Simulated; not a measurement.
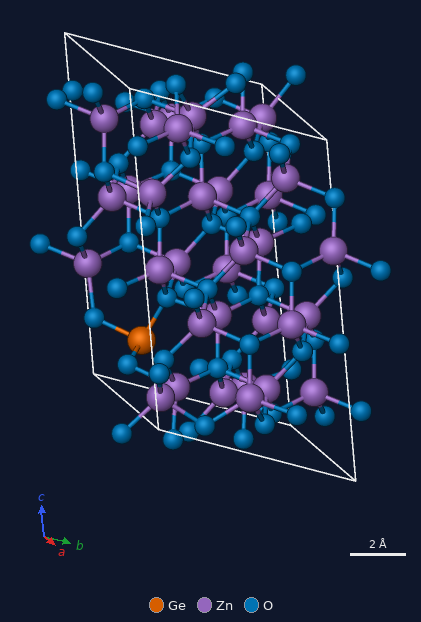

*The input geometry (ball-and-stick view of the cell of the calculation, seen slightly off an axis; bonded neighbours outside the cell are drawn too).*

Near neighbours in the crystal (not all of them lie inside the picture): Ge has 3 O at 1.90 to 1.97 Å; Zn has 4 O at 1.91 to 2.11 Å; Zn has 5 O at 1.98 to 2.26 Å; O has 4 Zn at 1.91 to 2.26 Å; O has 1 Ge at 1.90 to 1.97 Å and 3 Zn at 2.00 to 2.11 Å.

**Zn₃₁GeO₃₂: single-point calculation (part 1 of 3)**

- system: Zn₃₁GeO₃₂ (defect cell, 64 atoms in the cell)
- method: DFT PBE, scalar-relativistic, plane waves, PAW, spin-polarised

The structure derives from a Materials Project entry.

**Log**
```
Engine: dft, aarch64-unknown-linux-gnu
Pseudopotentials: kind: paw
Pseudopotential: Ge, paw, valence charge 14, recommended cutoff 420 eV (normal), Ge.paw
Pseudopotential: Zn, paw, valence charge 12, recommended cutoff 420 eV (normal), Zn.paw
Pseudopotential: O, paw, valence charge 6, recommended cutoff 420 eV (normal), O.paw
Functional definition: PBE
  parameter kappa = 0.804
  parameter beta = 0.06672455060314922
  exchange = pbe_x(kappa = kappa, mu = beta*pi^2/3)
  correlation = pbe_c(beta = beta)
Crystal: 64 atoms, lattice volume = 793.671 Å³
Basis set: ecut = 420 eV, 15551 PW (Γ), exchange–correlation on 120×120×180 points (8 copies of the dense FFT grid, shifted against one another)
Bands: 354, of which v1, the nominal top of the filled ones, is band 289 counted from 1 (288 counted from 0)
Symmetry: 1 space group operations
Space group: P1 (ITA 1), of the structure as read, at distance tolerance 9.3e-5 Å
Magnetic group: BNS 1.1 (UNI 1), of the structure as read, at distance tolerance 9.3e-5 Å
k-points: 8
Non-local potential: Ge, projectors of the file, l = 0: 2, l = 1: 2, l = 2: 3, l = 3: 1
Non-local potential: Zn, projectors of the file, l = 0: 2, l = 1: 2, l = 2: 3, l = 3: 1
Non-local potential: O, projectors of the file, l = 0: 2, l = 1: 2, l = 2: 1
PAW form: soft (Blöchl's): semilocal exchange-correlation on the pseudo side does not see the compensation charge
PAW one-centre angular grid: Ge, 590 points (default); XC on 64 Gauss nodes
PAW one-centre angular grid: Zn, 590 points (default); XC on 64 Gauss nodes
PAW one-centre angular grid: O, 110 points (default); XC on 64 Gauss nodes
Initial density: superposition of atomic densities (chi_scale 0.1, normalization cell, long waves kept (reshape's long-wave potential 0.14 eV rms))
Starting moments: Σ|m| = 1 μB on 5 of 64 sites
Initial wavefunctions: pseudopotential atomic-orbital guess
Functional: x = pbe(κ = 0.804, μ = 0.2195149727645171), c = pbe(β = 0.06672455060314922)
SCF iter   1: F=—  HF=-125366.947650 eV  |F-HF|=—  |Δ(HF+E_count)|=         —  Δρ=4.95e-2 (↑4.95e-2 ↓4.94e-2)  dr2=4.33e1  dr2_m=1.75e-1  M=0.000 μB ∫|m|=0.245 μB  β_m=0.30  ethr=3.10e-3  ⟨swp⟩=6.0  Hψ=23706  notcnv=0
preconditioner: auto → Resta (q_TF=auto, 2.588 Å⁻¹)  ε∞=6.1  [insulator: Δε(μ)=0.881 eV  Ē_g=14.091 eV  σ=0.050 eV  W_gap=1.00  n_scr=238 (ndim 8)  ℏωp=31.7 eV  f_vac=0.004  D(μ)=0.00/eV (n_scr^D=0)  ε∞_Penn≈6.1]
spin=Collinear: Resta preconditioning applied to the charge; magnetization (m = ρ↑ − ρ↓) channel mixes plain (no charge-response kernel on spin).
SCF iter   2: F=—  HF=-125356.378237 eV  |F-HF|=—  |Δ(HF+E_count)|=    1.06e1  Δρ=2.66e-2 (↑2.64e-2 ↓2.66e-2)  dr2=1.42e1  dr2_m=9.42e-2  M=0.000 μB ∫|m|=0.187 μB  β_m=0.30  ethr=3.10e-3  ⟨swp⟩=2.0  Hψ=10626  notcnv=0  defer=958
SCF iter   3: F=—  HF=-125352.353292 eV  |F-HF|=—  |Δ(HF+E_count)|=    4.02e0  Δρ=7.75e-3 (↑7.28e-3 ↓7.75e-3)  dr2=1.61e0  dr2_m=5.08e-2  M=0.000 μB ∫|m|=0.145 μB  β_m=0.30  ethr=2.46e-3  ⟨swp⟩=2.2  Hψ=9123  notcnv=0  defer=958
SCF iter   4: F=—  HF=-125351.655279 eV  |F-HF|=—  |Δ(HF+E_count)|=   6.98e-1  Δρ=3.69e-3 (↑3.69e-3 ↓3.44e-3)  dr2=1.84e-1  dr2_m=2.75e-2  M=0.000 μB ∫|m|=0.115 μB  β_m=0.30  ethr=2.78e-4  ⟨swp⟩=2.0  Hψ=11202  notcnv=0  defer=958
SCF iter   5: F=—  HF=-125351.874643 eV  |F-HF|=—  |Δ(HF+E_count)|=   2.19e-1  Δρ=3.89e-3 (↑3.89e-3 ↓3.81e-3)  dr2=1.71e-1  dr2_m=1.51e-2  M=0.000 μB ∫|m|=0.091 μB  β_m=0.30  ethr=3.19e-5  ⟨swp⟩=2.0  Hψ=8804  notcnv=0  defer=958
SCF iter   6: F=—  HF=-125351.874640 eV  |F-HF|=—  |Δ(HF+E_count)|=   3.20e-6  Δρ=1.54e-3 (↑1.54e-3 ↓1.51e-3)  dr2=2.08e-2  dr2_m=8.37e-3  M=0.000 μB ∫|m|=0.073 μB  β_m=0.30  ethr=2.96e-5  ⟨swp⟩=2.0  Hψ=5014  notcnv=0  defer=958
SCF iter   7: F=—  HF=-125351.855840 eV  |F-HF|=—  |Δ(HF+E_count)|=   1.88e-2  Δρ=8.90e-4 (↑8.66e-4 ↓8.90e-4)  dr2=1.64e-3  dr2_m=4.70e-3  M=0.000 μB ∫|m|=0.058 μB  β_m=0.30  ethr=3.60e-6  ⟨swp⟩=2.0  Hψ=9328  notcnv=0  defer=958
Mixer restart at iter 7: flushing history
spin-set hold released at iteration 7 (site moments contracting): the magnetisation degrees of freedom join the quasi-Newton model from the next iteration; the mixer history was flushed
SCF iter   8: F=—  HF=-125351.861084 eV  |F-HF|=—  |Δ(HF+E_count)|=   5.24e-3  Δρ=6.81e-4 (↑6.79e-4 ↓6.81e-4)  dr2=9.83e-4  dr2_m=2.67e-3  M=0.000 μB ∫|m|=0.046 μB  β_m=0.65  ethr=2.83e-7  ⟨swp⟩=2.0  Hψ=8986  notcnv=0  defer=958
SCF iter   9: F=—  HF=-125351.869371 eV  |F-HF|=—  |Δ(HF+E_count)|=   8.29e-3  Δρ=1.43e-4 (↑1.12e-4 ↓1.43e-4)  dr2=2.20e-4  dr2_m=4.88e-5  M=0.000 μB ∫|m|=0.010 μB  β_m=0.59  ethr=1.70e-7  ⟨swp⟩=2.0  Hψ=9298  notcnv=0  defer=958
SCF iter  10: F=—  HF=-125351.869061 eV  |F-HF|=—  |Δ(HF+E_count)|=   3.10e-4  Δρ=8.37e-5 (↑8.19e-5 ↓8.37e-5)  dr2=1.80e-4  dr2_m=8.69e-6  M=0.000 μB ∫|m|=0.004 μB  β_m=0.67  ethr=3.80e-8  ⟨swp⟩=2.0  Hψ=9341  notcnv=0  defer=958
SCF iter  11: F=—  HF=-125351.869068 eV  |F-HF|=—  |Δ(HF+E_count)|=   7.34e-6  Δρ=2.76e-5 (↑2.76e-5 ↓2.37e-5)  dr2=2.25e-5  dr2_m=1.68e-6  M=0.000 μB ∫|m|=0.002 μB  β_m=0.83  ethr=3.11e-8  ⟨swp⟩=2.1  Hψ=8918  notcnv=0  defer=958
SCF iter  12: F=—  HF=-125351.869439 eV  |F-HF|=—  |Δ(HF+E_count)|=   3.71e-4  Δρ=2.36e-5 (↑2.08e-5 ↓2.36e-5)  dr2=1.15e-5  dr2_m=2.07e-7  M=0.000 μB ∫|m|=0.001 μB  β_m=0.76  ethr=3.89e-9  ⟨swp⟩=2.0  Hψ=9342  notcnv=0  defer=958
SCF iter  13: F=—  HF=-125351.869441 eV  |F-HF|=—  |Δ(HF+E_count)|=   2.61e-6  Δρ=4.30e-6 (↑3.89e-6 ↓4.30e-6)  dr2=6.22e-7  dr2_m=4.55e-9  M=0.000 μB ∫|m|=0.000 μB  β_m=0.81  ethr=1.99e-9  ⟨swp⟩=2.0  Hψ=9250  notcnv=0  defer=958
SCF iter  14: F=—  HF=-125351.869442 eV  |F-HF|=—  |Δ(HF+E_count)|=   5.48e-7  Δρ=3.51e-6 (↑3.51e-6 ↓2.84e-6)  dr2=2.61e-7  dr2_m=6.78e-9  M=0.000 μB ∫|m|=0.000 μB  β_m=0.74  ethr=1.08e-10  ⟨swp⟩=2.0  Hψ=9250  notcnv=0  defer=958
SCF iter  15: F=—  HF=-125351.869442 eV  |F-HF|=—  |Δ(HF+E_count)|=   2.75e-9  Δρ=1.34e-6 (↑1.30e-6 ↓1.34e-6)  dr2=3.34e-8  dr2_m=6.66e-9  M=0.000 μB ∫|m|=0.000 μB  β_m=0.87  ethr=1.73e-11  ⟨swp⟩=8.6  Hψ=30552  notcnv=0
SCF iter  16: F=-125351.869442 eV  HF=-125351.869442 eV  |F-HF|=1.55e-8  |Δ(HF+E_count)|=   2.76e-8  Δρ=9.83e-7 (↑6.24e-7 ↓9.83e-7)  dr2=1.52e-8  dr2_m=5.30e-10  M=0.000 μB ∫|m|=0.000 μB  ethr=5.77e-12  ⟨swp⟩=3.4  Hψ=14646  notcnv=0
SCF 1 converged in 16 iterations: F = -125351.869442 eV  dr2 = 1.52e-8
  greatest PAW one-centre occupation: 0.999 electrons in one spin orbital (limit 2), on the Ge atom at site 0 (counted from 0), in its partial waves of l = 2
```

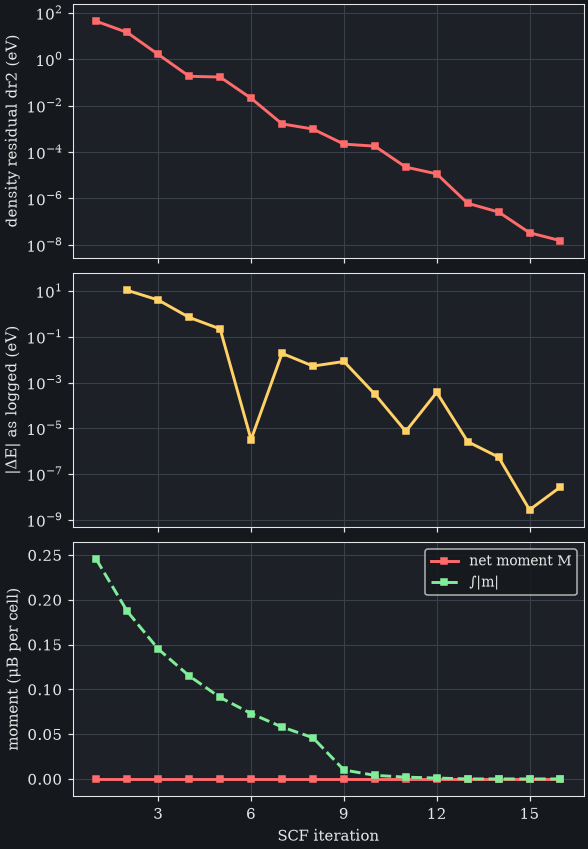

*Convergence of the self-consistent field: density residual dr2, size of the energy change and magnetic moment against the SCF iteration.*

The residual falls at every step. The net moment stays at 0.0 μB per cell, and ∫|m| falls to zero.

```
WARN: the starting moments were not kept: the SCF closed with an absolute magnetisation of 3.2e-5 μB, where they sum to 1 μB in size (5 sites). That is at most 0.1 of that sum. Measured as dr2_m measures the in/out step, that magnetisation stands 1.1e-10 eV from none, at or under the dr2_threshold of 1.0e-7 eV: it is no larger than a step whose dr2_m would equal this threshold. The system may hold no moment; this SCF shows only that its start led to no more than that. To try another start: raise the starting moments (crystal.atoms[].spin, magnetization.per_species, magnetization.initial_magnetization, or on a non-collinear deck that types none of these the spinor_matrix: blocks that start its atoms; where the total moment is fixed, keep their sum and leave initial_magnetization as it is; typed ones take the place of any that the run laid by itself, positive ones on a crystal's lanthanoids without a Hubbard term where scf.initial_density.shell_occupations: [] is typed) or, if the notice of its spin-set hold's release reads "site moments contracting" or "site moments show no strong build", lengthen the hold (scf.mixing.spin_hold: { on: { confirm: 4 } }). Each may lead to a state that holds a moment. A second SCF, from the converged charge density, with the starting moments and any scf.initial_density.shell_occupations laid on it anew, would have followed, and was not run: the deck does not ask for one (magnetization.retry_lost_moments is false, the default). To let it run, set magnetization.retry_lost_moments: true and run the deck again, where that key's refused combinations let it; where memory then withholds it, that run's warning says so.
SCF converged after 16 iterations
Magnetization: 0.0000 μB (289.0000 up, 289.0000 down)
Absolute magnetization: 0.0000 μB (∫|ρ↑−ρ↓|, with the PAW one-centre terms)
Spin contamination: 0.0000 ħ² per cell (⟨S²⟩ above its minimum at these occupations)
Per-site moments (μB) at R_I (Å): [(2.4678302079280144e-7, 0.7827867521685797), (-1.7795207948279108e-8, 0.7968603659689275), (2.96650318214943e-11, 0.7889795883885078), (4.74497254726567e-10, 0.8030365590214192), (-1.8817964472069264e-8, 0.7973900501073218), (-1.6398558567012675e-10, 0.7965211663183349), (-1.0663274586046892e-9, 0.787656924087334), (-5.288908651968313e-9, 0.8147987226229245), (-3.056976958361461e-9, 0.8017821498650753), (-5.716348872078558e-10, 0.8003317671655412), (1.562383919569157e-9, 0.8001491447446422), (1.7390164973209047e-10, 0.799227204027833), (-4.690001495784158e-9, 0.8020303953158763), (6.177622459869975e-10, 0.79759163570457), (1.5918770274142629e-9, 0.8041155063877585), (-2.8084045408412215e-9, 0.797032138688616), (-1.4028770844721878e-8, 0.7931049529500278), (-1.2477205893539988e-8, 0.792184184876274), (-2.2825369962881087e-8, 0.7967097252025844), (9.826948116937267e-10, 0.7962361880837384), (1.277915976465353e-9, 0.7959177824520268), (5.908168965736971e-10, 0.8028433107937527), (4.711912042074479e-10, 0.8039187879969093), (-2.192104284447196e-8, 0.800512426699561), (-1.0275837614178319e-8, 0.7921385439995811), (-9.090816810171347e-9, 0.7950379925403438), (-1.9207176410559015e-8, 0.7975080966370176), (5.315912154633163e-10, 0.7999540982566266), (-1.7715775057707317e-9, 0.8017564083297855), (-1.8618875350676202e-8, 0.8005641143613536), (3.31996371567873e-10, 0.8001713784641594), (1.2108734150303792e-9, 0.8013532597617746), (1.23595387755047e-7, 0.793734097576042), (6.154098932705039e-8, 0.792184184876274), (1.6785965708151294e-7, 0.8069596893605251), (2.5365278693814736e-9, 0.7959177824520268), (7.173583699094068e-8, 0.7931049529500278), (9.592816525004397e-9, 0.8028433107937527), (1.460960185667804e-7, 0.8039187879969093), (-3.8996662011909735e-6, 0.7967097252025844), (1.8433261901603138e-7, 0.7987791773949887), (7.309460102029289e-8, 0.7950379925403438), (-3.299483319165074e-6, 0.8124293820258534), (1.3484577906685185e-8, 0.7999540982566266), (1.4548863230958435e-7, 0.7921385439995811), (1.3702397074254206e-7, 0.8005641143613536), (1.623129787721945e-8, 0.8001713784641594), (1.353311872028363e-7, 0.7975080966370176), (2.657166553270747e-7, 0.8017821498650753), (1.1538460849959453e-7, 0.8045903823651832), (1.4431216936494555e-7, 0.8002449547331746), (5.249862911700078e-9, 0.8003317671655412), (1.5806542317117922e-7, 0.799227204027833), (6.090011948695528e-8, 0.8001491447446422), (7.921399816997143e-10, 0.79759163570457), (7.900585861678605e-8, 0.797032138688616), (-3.0730138496496664e-6, 0.7827867521685797), (-3.1057577981671674e-6, 0.7854440336720652), (1.6808918951605468e-7, 0.7889795883885078), (6.099447784616954e-8, 0.7968603659689275), (5.804829535736239e-8, 0.7973900501073218), (4.78353341949298e-8, 0.8017118857311095), (8.383625064593105e-9, 0.7965211663183349), (1.059176517540814e-7, 0.787656924087334)]
Free energy (F): -125351.869442 eV
Harris-Foulkes:  -125351.869442 eV  (|F-HF|=1.55e-8)
Internal energy: -125351.869442 eV  (E = F + TS)
E sigma→0 (E₀):  -125351.869442 eV
Fermi energy:    7.750909 eV
--- Per-component energies (eV) ---
  E_band       = 618.005626
  E_kinetic    = 9769.356952
  E_local      = -66901.759943  (includes V_loc(G=0)·N_el)
  E_nonlocal   = 21162.142056
  E_hartree    = 27606.065216
  E_xc         = -6658.274827
  E_vxc        = -4650.659152  (∫ρ·V_xc dr)
  E_paw        = -63872.301088  (= ΣΔE_a)
  E_vpaw       = -13973.276920  (= ΣTr[D̂ρ^β])
  E_aug_tail   = 0.066711  (compensation charges beyond the density's cutoff)
  E_ewald      = -46457.164519
  E_smearing   = -0.000000  (= −TS)
  E_closure    = 0.000000  (closes the sum)
  Σ components = -125351.869442   (vs F -125351.869442, Δ=0.00e0)
```

Timing: the run behind this (64 atoms in its input) took 6.2 min on 8 threads of Arm Neoverse N1, with a peak memory of 10 GiB. Launch command: `dft run input.yaml --threads 8 --pin off --max-ram 16384MiB --backend cpu --events-out ev --progress --plain --runs-dir out`. The host was shared with other jobs. The program was a development build.
